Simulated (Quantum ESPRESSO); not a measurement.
# H (I4/mmm): converging a phonon run, part 3 of 8

Wanted: convergence of the phonon frequencies of H (I4/mmm).

Quantum ESPRESSO 7.5; DFT LDA, scalar-relativistic, plane waves, PseudoDojo norm-conserving pseudopotentials.

So far. Step 5 (Zone-centre response): The acoustic modes at Γ come out as far as 0.8 cm⁻¹ from zero, where they should vanish, a small numerical error; the Born charges miss their sum rule by 4.0e-5 e, which is good. Step 6 (Zone-centre analysis): The rule moves no optical mode by more than 0.1 cm⁻¹. The relaxed cell has a = 2.812, c = 3.857 Å (conventional setting).

## (11) Ground state, cutoff 48 Ry

Input file scf.in:

```
&CONTROL
  calculation = 'scf'
  prefix      = 'x'
  outdir      = './tmp'
  pseudo_dir  = './pseudo'
  tprnfor     = .true.
  tstress     = .true.
/
&SYSTEM
  ibrav       = 0
  nat         = 2
  ntyp        = 1
  ecutwfc     = 48.0
  occupations = 'fixed'
  nbnd        = 3
/
&ELECTRONS
  conv_thr         = 1.0d-12
  mixing_beta      = 0.7
  electron_maxstep = 100
/
ATOMIC_SPECIES
 H       1.0080  H.upf
CELL_PARAMETERS angstrom
    -1.405886566    1.405886566    1.928668408
     1.405886566   -1.405886566    1.928668408
     1.405886566    1.405886566   -1.928668408
ATOMIC_POSITIONS crystal
 H      0.900180838   0.900180838   0.000000000
 H      0.099819162   0.099819162   0.000000000
K_POINTS automatic
 12 12 12 0 0 0
```

Command:

```bash
$ OMP_NUM_THREADS=1 mpirun -n 4 pw.x -nk 4 -in scf.in > scf.out
```

The log of the run:

```text
[banners, grids, parts of the stress and lines that vanish by symmetry left out]
[banner, memory and clock lines left out]
Program PWSCF v.7.5

[...]
kinetic-energy cutoff     =      48.0000  Ry
     charge density cutoff     =     192.0000  Ry
     scf convergence threshold =      1.0E-12
[...]
Exchange-correlation= SLA  PW   NOGX NOGC
                           (   1   4   0   0   0   0   0)
[...]
16 Sym. Ops., with inversion, found
[...]
number of k points=   163
[...]
End of self-consistent calculation
[...]
highest occupied, lowest unoccupied level (ev):    -6.1083    1.0692
!    total energy              =      -2.28186109 Ry
[...]
convergence has been achieved in   7 iterations
[...]
atom    1 type  1   force =     0.00000000    0.00000000   -0.00158496
     atom    2 type  1   force =    -0.00000000   -0.00000000    0.00158496
     Total force =     0.002241     Total SCF correction =     0.000000
[...]
total   stress  (Ry/bohr**3)                   (kbar)     P=       -8.62
[...]
XML data file, charge density, pseudopotentials, collected wavefunctions
```

It took 2.3 s on 4 MPI ranks of Arm Neoverse N1, shared host.

## (12) Linear response at Γ, cutoff 48 Ry

It starts from a fresh copy of the ground state of step 11.

Input file ph.in:

```
phonons
&INPUTPH
  prefix = 'x'
  outdir = './tmp'
  fildyn = 's.dyn'
  tr2_ph = 1.0d-18
  epsil  = .true.
/
0.000000000000 0.000000000000 0.000000000000
```

Command:

```bash
$ OMP_NUM_THREADS=1 mpirun -n 4 ph.x -nk 4 -in ph.in > ph.out
```

The log of the run:

```text
[banners, grids, parts of the stress and lines that vanish by symmetry left out]
[banner, memory and clock lines left out]
Program PHONON v.7.5

[...]
Exchange-correlation= PW
                           (   1   4   0   0   0   0   0)
[...]
kinetic-energy cut-off    =      48.0000  Ry
     charge density cut-off    =     192.0000  Ry
     convergence threshold     =      1.0E-18
[...]
Exchange-correlation= PW
                           (   1   4   0   0   0   0   0)
[...]
q = (   0.0000000   0.0000000   0.0000000 )
     17 Sym.Ops. (with q -> -q+G )
     G cutoff =  133.2579  (   4613 G-vectors)     FFT grid: ( 24, 24, 24)
     number of k points=   163
[...]
Mode symmetry, D_4h(4/mmm) point group:
[...]
Dielectric constant
[...]
End of electric fields calculation
          Dielectric constant in cartesian axis
          (       1.879053981      -0.000000000      -0.000000000 )
[...]
atom    2  H     Mean Z*:        0.00035
      Ex  (        0.00034       -0.00000        0.00000 )
      Ey  (        0.00000        0.00034       -0.00000 )
      Ez  (        0.00000        0.00000        0.00037 )
          Effective charges Sum: Mean:        0.00070
[...]
Effective charges (d Force / dE) in cartesian axis with asr applied:
           atom    1  H     Mean Z*:       -0.00000
[...]
atom    2  H     Mean Z*:        0.00000
[...]
q = (    0.000000000   0.000000000   0.000000000 )
[...]
freq (    1) =       0.035389 [THz] =       1.180460 [cm-1]
     freq (    2) =       0.035389 [THz] =       1.180460 [cm-1]
     freq (    3) =       0.040481 [THz] =       1.350309 [cm-1]
     freq (    4) =       4.331316 [THz] =     144.477150 [cm-1]
     freq (    5) =       4.331316 [THz] =     144.477150 [cm-1]
     freq (    6) =     123.013028 [THz] =    4103.272937 [cm-1]
[...]
Mode symmetry, D_4h(4/mmm) point group:
     freq (   1-   2) =          1.2  [cm-1]   --> E_u  X_5' M_5'  I
     freq (   3-   3) =          1.4  [cm-1]   --> A_2u X_4' M_4'  I
     freq (   4-   5) =        144.5  [cm-1]   --> E_g  X_5  M_5   R
     freq (   6-   6) =       4103.3  [cm-1]   --> A_1g X_1  M_1   R
```

Elapsed: 12 s, on 4 MPI ranks.

## (13) Ground state, cutoff 59 Ry

scf.in: that of step 11 with these lines changed.

```diff
@@ -12,3 +12,3 @@
   ntyp        = 1
-  ecutwfc     = 48.0
+  ecutwfc     = 59.0
   occupations = 'fixed'
```

Command:

```bash
$ OMP_NUM_THREADS=1 mpirun -n 4 pw.x -nk 4 -in scf.in > scf.out
```

The log of the run:

```text
[banners, grids, parts of the stress and lines that vanish by symmetry left out]
[banner, memory and clock lines left out]
Program PWSCF v.7.5

[...]
kinetic-energy cutoff     =      59.0000  Ry
     charge density cutoff     =     236.0000  Ry
     scf convergence threshold =      1.0E-12
[...]
Exchange-correlation= SLA  PW   NOGX NOGC
                           (   1   4   0   0   0   0   0)
[...]
16 Sym. Ops., with inversion, found
[...]
number of k points=   163
[...]
End of self-consistent calculation
[...]
highest occupied, lowest unoccupied level (ev):    -6.1144    1.0685
!    total energy              =      -2.28315004 Ry
[...]
convergence has been achieved in   7 iterations
[...]
atom    1 type  1   force =     0.00000000    0.00000000   -0.00017412
     atom    2 type  1   force =    -0.00000000   -0.00000000    0.00017412
     Total force =     0.000246     Total SCF correction =     0.000000
[...]
total   stress  (Ry/bohr**3)                   (kbar)     P=       -2.92
[...]
XML data file, charge density, pseudopotentials, collected wavefunctions
```

Wall time 2.5 s (4 MPI ranks).

## (14) Linear response at Γ, cutoff 59 Ry

It starts from a fresh copy of the ground state of step 13.

ph.in is that of step 12.

Command:

```bash
$ OMP_NUM_THREADS=1 mpirun -n 4 ph.x -nk 4 -in ph.in > ph.out
```

The log of the run:

```text
[banners, grids, parts of the stress and lines that vanish by symmetry left out]
[banner, memory and clock lines left out]
Program PHONON v.7.5

[...]
Exchange-correlation= PW
                           (   1   4   0   0   0   0   0)
[...]
kinetic-energy cut-off    =      59.0000  Ry
     charge density cut-off    =     236.0000  Ry
     convergence threshold     =      1.0E-18
[...]
Exchange-correlation= PW
                           (   1   4   0   0   0   0   0)
[...]
q = (   0.0000000   0.0000000   0.0000000 )
     17 Sym.Ops. (with q -> -q+G )
     G cutoff =  163.7961  (   6277 G-vectors)     FFT grid: ( 25, 25, 25)
     number of k points=   163
[...]
Mode symmetry, D_4h(4/mmm) point group:
[...]
Dielectric constant
[...]
End of electric fields calculation
          Dielectric constant in cartesian axis
          (       1.878013316       0.000000000       0.000000000 )
[...]
atom    2  H     Mean Z*:        0.00009
      Ex  (        0.00010       -0.00000       -0.00000 )
      Ey  (       -0.00000        0.00010       -0.00000 )
      Ez  (       -0.00000       -0.00000        0.00007 )
          Effective charges Sum: Mean:        0.00018
[...]
Effective charges (d Force / dE) in cartesian axis with asr applied:
           atom    1  H     Mean Z*:       -0.00000
[...]
atom    2  H     Mean Z*:        0.00000
[...]
q = (    0.000000000   0.000000000   0.000000000 )
[...]
freq (    1) =       0.017919 [THz] =       0.597727 [cm-1]
     freq (    2) =       0.017919 [THz] =       0.597727 [cm-1]
     freq (    3) =       0.031845 [THz] =       1.062239 [cm-1]
     freq (    4) =       6.192830 [THz] =     206.570564 [cm-1]
     freq (    5) =       6.192830 [THz] =     206.570564 [cm-1]
     freq (    6) =     122.276943 [THz] =    4078.719778 [cm-1]
[...]
Mode symmetry, D_4h(4/mmm) point group:
     freq (   1-   2) =          0.6  [cm-1]   --> E_u  X_5' M_5'  I
     freq (   3-   3) =          1.1  [cm-1]   --> A_2u X_4' M_4'  I
     freq (   4-   5) =        206.6  [cm-1]   --> E_g  X_5  M_5   R
     freq (   6-   6) =       4078.7  [cm-1]   --> A_1g X_1  M_1   R
```

Elapsed: 13 s, on 4 MPI ranks; 53 s of CPU time.

The highest optical mode lies at 4078.7 cm⁻¹, -24.6 from the run before, and the lowest at 206.6 cm⁻¹.

## (15) Linear response at Γ, cutoff 74 Ry

It starts from a fresh copy of the ground state of step 4.

ph.in is that of step 14.

The log of the run:

```text
[banners, grids, parts of the stress and lines that vanish by symmetry left out]
[banner, memory and clock lines left out]
Program PHONON v.7.5

[...]
Exchange-correlation= PW
                           (   1   4   0   0   0   0   0)
[...]
kinetic-energy cut-off    =      74.0000  Ry
     charge density cut-off    =     296.0000  Ry
     convergence threshold     =      1.0E-18
[...]
Exchange-correlation= PW
                           (   1   4   0   0   0   0   0)
[...]
q = (   0.0000000   0.0000000   0.0000000 )
     17 Sym.Ops. (with q -> -q+G )
     G cutoff =  205.4392  (   8871 G-vectors)     FFT grid: ( 30, 30, 30)
     number of k points=   163
[...]
Mode symmetry, D_4h(4/mmm) point group:
[...]
Dielectric constant
[...]
End of electric fields calculation
          Dielectric constant in cartesian axis
          (       1.877751004       0.000000000       0.000000000 )
[...]
atom    2  H     Mean Z*:        0.00002
      Ex  (        0.00002       -0.00000       -0.00000 )
      Ey  (       -0.00000        0.00002       -0.00000 )
      Ez  (        0.00000        0.00000        0.00001 )
          Effective charges Sum: Mean:        0.00003
[...]
Effective charges (d Force / dE) in cartesian axis with asr applied:
           atom    1  H     Mean Z*:        0.00000
[...]
atom    2  H     Mean Z*:       -0.00000
[...]
q = (    0.000000000   0.000000000   0.000000000 )
[...]
freq (    1) =      -0.022659 [THz] =      -0.755837 [cm-1]
     freq (    2) =      -0.022659 [THz] =      -0.755837 [cm-1]
     freq (    3) =       0.019240 [THz] =       0.641786 [cm-1]
     freq (    4) =       6.448842 [THz] =     215.110229 [cm-1]
     freq (    5) =       6.448842 [THz] =     215.110229 [cm-1]
     freq (    6) =     122.070774 [THz] =    4071.842743 [cm-1]
[...]
Mode symmetry, D_4h(4/mmm) point group:
     freq (   1-   2) =         -0.8  [cm-1]   --> E_u  X_5' M_5'  I
     freq (   3-   3) =          0.6  [cm-1]   --> A_2u X_4' M_4'  I
     freq (   4-   5) =        215.1  [cm-1]   --> E_g  X_5  M_5   R
     freq (   6-   6) =       4071.8  [cm-1]   --> A_1g X_1  M_1   R
```

The job ended after 22 s (4 MPI ranks).

The highest optical mode lies at 4071.8 cm⁻¹, -6.9 from the run before, and the lowest at 215.1 cm⁻¹.

## (16) Ground state, cutoff 92 Ry

scf.in: that of step 13 with these lines changed.

```diff
@@ -12,3 +12,3 @@
   ntyp        = 1
-  ecutwfc     = 59.0
+  ecutwfc     = 92.0
   occupations = 'fixed'
```

Command:

```bash
$ OMP_NUM_THREADS=1 mpirun -n 4 pw.x -nk 4 -in scf.in > scf.out
```

The log of the run:

```text
[banners, grids, parts of the stress and lines that vanish by symmetry left out]
[banner, memory and clock lines left out]
Program PWSCF v.7.5

[...]
kinetic-energy cutoff     =      92.0000  Ry
     charge density cutoff     =     368.0000  Ry
     scf convergence threshold =      1.0E-12
[...]
Exchange-correlation= SLA  PW   NOGX NOGC
                           (   1   4   0   0   0   0   0)
[...]
16 Sym. Ops., with inversion, found
[...]
number of k points=   163
[...]
End of self-consistent calculation
[...]
highest occupied, lowest unoccupied level (ev):    -6.1159    1.0682
!    total energy              =      -2.28351406 Ry
[...]
convergence has been achieved in   7 iterations
[...]
atom    1 type  1   force =     0.00000000    0.00000000   -0.00000213
     atom    2 type  1   force =    -0.00000000   -0.00000000    0.00000213
     Total force =     0.000003     Total SCF correction =     0.000000
[...]
total   stress  (Ry/bohr**3)                   (kbar)     P=        0.04
[...]
XML data file, charge density, pseudopotentials, collected wavefunctions
```

The job ended after 3.6 s (4 MPI ranks).

## (17) Zone-centre response, cutoff 92 Ry

It starts from a fresh copy of the ground state of step 16.

ph.in is that of step 15.

Command:

```bash
$ OMP_NUM_THREADS=1 mpirun -n 4 ph.x -nk 4 -in ph.in > ph.out
```

The log of the run:

```text
[banners, grids, parts of the stress and lines that vanish by symmetry left out]
[banner, memory and clock lines left out]
Program PHONON v.7.5

[...]
Exchange-correlation= PW
                           (   1   4   0   0   0   0   0)
[...]
kinetic-energy cut-off    =      92.0000  Ry
     charge density cut-off    =     368.0000  Ry
     convergence threshold     =      1.0E-18
[...]
Exchange-correlation= PW
                           (   1   4   0   0   0   0   0)
[...]
q = (   0.0000000   0.0000000   0.0000000 )
     17 Sym.Ops. (with q -> -q+G )
     G cutoff =  255.4109  (  12227 G-vectors)     FFT grid: ( 32, 32, 32)
     number of k points=   163
[...]
Mode symmetry, D_4h(4/mmm) point group:
[...]
Dielectric constant
[...]
End of electric fields calculation
          Dielectric constant in cartesian axis
          (       1.877751066      -0.000000000       0.000000000 )
[...]
atom    2  H     Mean Z*:       -0.00000
      Ex  (       -0.00000        0.00000        0.00000 )
      Ey  (        0.00000       -0.00000        0.00000 )
      Ez  (        0.00000       -0.00000       -0.00000 )
          Effective charges Sum: Mean:       -0.00000
[...]
Effective charges (d Force / dE) in cartesian axis with asr applied:
           atom    1  H     Mean Z*:       -0.00000
[...]
atom    2  H     Mean Z*:        0.00000
[...]
q = (    0.000000000   0.000000000   0.000000000 )
[...]
freq (    1) =      -0.008013 [THz] =      -0.267289 [cm-1]
     freq (    2) =      -0.008013 [THz] =      -0.267289 [cm-1]
     freq (    3) =       0.029028 [THz] =       0.968254 [cm-1]
     freq (    4) =       6.455632 [THz] =     215.336715 [cm-1]
     freq (    5) =       6.455632 [THz] =     215.336715 [cm-1]
     freq (    6) =     122.061576 [THz] =    4071.535928 [cm-1]
[...]
Mode symmetry, D_4h(4/mmm) point group:
     freq (   1-   2) =         -0.3  [cm-1]   --> E_u  X_5' M_5'  I
     freq (   3-   3) =          1.0  [cm-1]   --> A_2u X_4' M_4'  I
     freq (   4-   5) =        215.3  [cm-1]   --> E_g  X_5  M_5   R
     freq (   6-   6) =       4071.5  [cm-1]   --> A_1g X_1  M_1   R
```

The job ended after 20 s (4 MPI ranks; 79 s of CPU time).

The highest optical mode lies at 4071.5 cm⁻¹, -0.3 from the run before, and the lowest at 215.3 cm⁻¹.

## (18) The series together: ecutwfc

No sum rule. Series, by row:

| ecutwfc (Ry) | mode 1 (cm⁻¹) | mode 2 (cm⁻¹) | mode 3 (cm⁻¹) | mode 4 (cm⁻¹) | mode 5 (cm⁻¹) | mode 6 (cm⁻¹) | mean ε∞ | pressure (GPa) | CPU time (s) |
| --- | --- | --- | --- | --- | --- | --- | --- | --- | --- |
| 26 | -518.9 | -518.9 | 0.7 | 0.7 | 0.95 | 4019 | 2.037 | -4.68 | 30.6 |
| 37 | -293.5 | -293.5 | 1.36 | 1.36 | 1.46 | 4122 | 2.02 | -2.16 | 52.5 |
| 48 | 1.18 | 1.18 | 1.35 | 144.5 | 144.5 | 4103 | 2.016 | -0.86 | 57.3 |
| 59 | 0.6 | 0.6 | 1.06 | 206.6 | 206.6 | 4079 | 2.015 | -0.29 | 62.1 |
| 74 | -0.76 | -0.76 | 0.64 | 215.1 | 215.1 | 4072 | 2.015 | -0.03 | 104.5 |
| 92 | -0.27 | -0.27 | 0.97 | 215.3 | 215.3 | 4072 | 2.015 | 0 | 92.6 |

Shifts of the modes along the series. The frequency less that of the tightest run by ecutwfc:

```
ecutwfc (Ry)  optical mode 1 (cm⁻¹)  optical mode 3 (cm⁻¹)
        26.0                   -734                  -53.0
        37.0                   -509                   50.0
        48.0                  -70.9                   31.7
        59.0                  -8.77                   7.18
        74.0                  -0.23                    0.3
        92.0                      0                      0
```

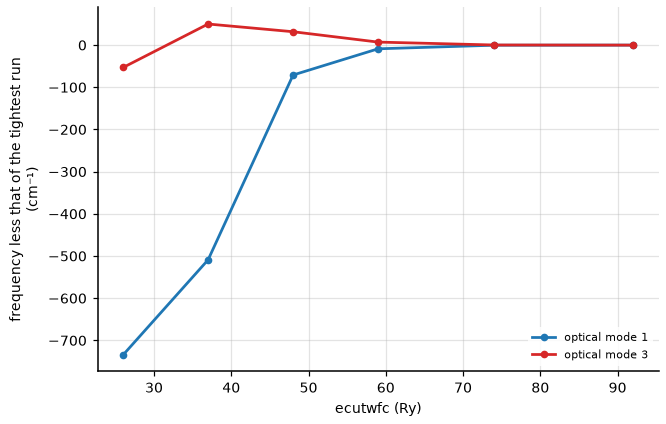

Frequency less that of the tightest run against ecutwfc.

The loosest runs are far off; in its optical modes the run next to the reference lies 0.30 cm⁻¹ from it.

## (19) Self-consistent run for the response, k mesh 2×2×2

scf.in: that of step 16 with these lines changed.

```diff
@@ -12,3 +12,3 @@
   ntyp        = 1
-  ecutwfc     = 92.0
+  ecutwfc     = 74.0
   occupations = 'fixed'
@@ -31,2 +31,2 @@
 K_POINTS automatic
- 12 12 12 0 0 0
+ 2 2 2 0 0 0
```

Command:

```bash
$ OMP_NUM_THREADS=1 mpirun -n 4 pw.x -nk 4 -in scf.in > scf.out
```

The log of the run:

```text
[banners, grids, parts of the stress and lines that vanish by symmetry left out]
[banner, memory and clock lines left out]
Program PWSCF v.7.5

[...]
kinetic-energy cutoff     =      74.0000  Ry
     charge density cutoff     =     296.0000  Ry
     scf convergence threshold =      1.0E-12
[...]
Exchange-correlation= SLA  PW   NOGX NOGC
                           (   1   4   0   0   0   0   0)
[...]
16 Sym. Ops., with inversion, found
[...]
number of k points=     4
[...]
End of self-consistent calculation
[...]
highest occupied, lowest unoccupied level (ev):    -5.8777    1.1758
!    total energy              =      -2.25881493 Ry
[...]
convergence has been achieved in   7 iterations
[...]
atom    1 type  1   force =    -0.00000000   -0.00000000    0.03239082
     atom    2 type  1   force =     0.00000000    0.00000000   -0.03239082
     Total force =     0.045808     Total SCF correction =     0.000000
[...]
total   stress  (Ry/bohr**3)                   (kbar)     P=       61.43
[...]
XML data file, charge density, pseudopotentials, collected wavefunctions
```

Run time: 0.92 s. Hardware: 4 MPI ranks; 3.3 s of CPU time.

## (20) Zone-centre response, k mesh 2×2×2

The response is a sum over the zone, so the k mesh is scanned at a fixed cell.

It starts from a fresh copy of the ground state of step 19.

ph.in is that of step 17.

Command:

```bash
$ OMP_NUM_THREADS=1 mpirun -n 4 ph.x -nk 4 -in ph.in > ph.out
```

The log of the run:

```text
[banners, grids, parts of the stress and lines that vanish by symmetry left out]
[banner, memory and clock lines left out]
Program PHONON v.7.5

[...]
Exchange-correlation= PW
                           (   1   4   0   0   0   0   0)
[...]
kinetic-energy cut-off    =      74.0000  Ry
     charge density cut-off    =     296.0000  Ry
     convergence threshold     =      1.0E-18
[...]
Exchange-correlation= PW
                           (   1   4   0   0   0   0   0)
[...]
q = (   0.0000000   0.0000000   0.0000000 )
     17 Sym.Ops. (with q -> -q+G )
     G cutoff =  205.4392  (   8871 G-vectors)     FFT grid: ( 30, 30, 30)
     number of k points=     4
[...]
Mode symmetry, D_4h(4/mmm) point group:
[...]
Dielectric constant
[...]
End of electric fields calculation
          Dielectric constant in cartesian axis
          (       2.605238005      -0.000000000      -0.000000000 )
[...]
atom    2  H     Mean Z*:       -0.26205
      Ex  (       -0.23833        0.00000        0.00000 )
      Ey  (       -0.00000       -0.23833        0.00000 )
      Ez  (       -0.00000       -0.00000       -0.30950 )
          Effective charges Sum: Mean:       -0.52410
[...]
Effective charges (d Force / dE) in cartesian axis with asr applied:
           atom    1  H     Mean Z*:        0.00000
[...]
atom    2  H     Mean Z*:       -0.00000
[...]
q = (    0.000000000   0.000000000   0.000000000 )
[...]
freq (    1) =      -0.050154 [THz] =      -1.672967 [cm-1]
     freq (    2) =      -0.050154 [THz] =      -1.672967 [cm-1]
     freq (    3) =      -0.039208 [THz] =      -1.307846 [cm-1]
     freq (    4) =      25.111199 [THz] =     837.619429 [cm-1]
     freq (    5) =      25.111199 [THz] =     837.619429 [cm-1]
     freq (    6) =     124.714704 [THz] =    4160.034745 [cm-1]
[...]
Mode symmetry, D_4h(4/mmm) point group:
     freq (   1-   2) =         -1.7  [cm-1]   --> E_u  X_5' M_5'  I
     freq (   3-   3) =         -1.3  [cm-1]   --> A_2u X_4' M_4'  I
     freq (   4-   5) =        837.6  [cm-1]   --> E_g  X_5  M_5   R
     freq (   6-   6) =       4160.0  [cm-1]   --> A_1g X_1  M_1   R
```

It took 2.2 s on 4 MPI ranks; 8.5 s of CPU time.

## (21) Ground state, k mesh 3×3×3

scf.in: that of step 19 with these lines changed.

```diff
@@ -31,2 +31,2 @@
 K_POINTS automatic
- 2 2 2 0 0 0
+ 3 3 3 0 0 0
```

Command:

```bash
$ OMP_NUM_THREADS=1 mpirun -n 4 pw.x -nk 4 -in scf.in > scf.out
```

The log of the run:

```text
[banners, grids, parts of the stress and lines that vanish by symmetry left out]
[banner, memory and clock lines left out]
Program PWSCF v.7.5

[...]
kinetic-energy cutoff     =      74.0000  Ry
     charge density cutoff     =     296.0000  Ry
     scf convergence threshold =      1.0E-12
[...]
Exchange-correlation= SLA  PW   NOGX NOGC
                           (   1   4   0   0   0   0   0)
[...]
16 Sym. Ops., with inversion, found
[...]
number of k points=     6
[...]
End of self-consistent calculation
[...]
highest occupied, lowest unoccupied level (ev):    -6.7409    3.1172
!    total energy              =      -2.28465992 Ry
[...]
convergence has been achieved in   7 iterations
[...]
atom    1 type  1   force =    -0.00000000    0.00000000   -0.00176382
     atom    2 type  1   force =     0.00000000   -0.00000000    0.00176382
     Total force =     0.002494     Total SCF correction =     0.000000
[...]
total   stress  (Ry/bohr**3)                   (kbar)     P=       -3.24
[...]
XML data file, charge density, pseudopotentials, collected wavefunctions
```

Elapsed: 0.94 s, on 4 MPI ranks.

(Continued in part 4 of 8.)

[Host names and launcher messages were left out of these logs when they were recorded.]

[Logs are printed without paths, hosts, clocks, repeated set-up lines and the standing remarks that a program may print on its own settings, such as how far it seeks lower states.]

[Hosts, paths, dates, database ids (printed as entryN), source tags and the programs' standing remarks are cut or masked in the printed files.]
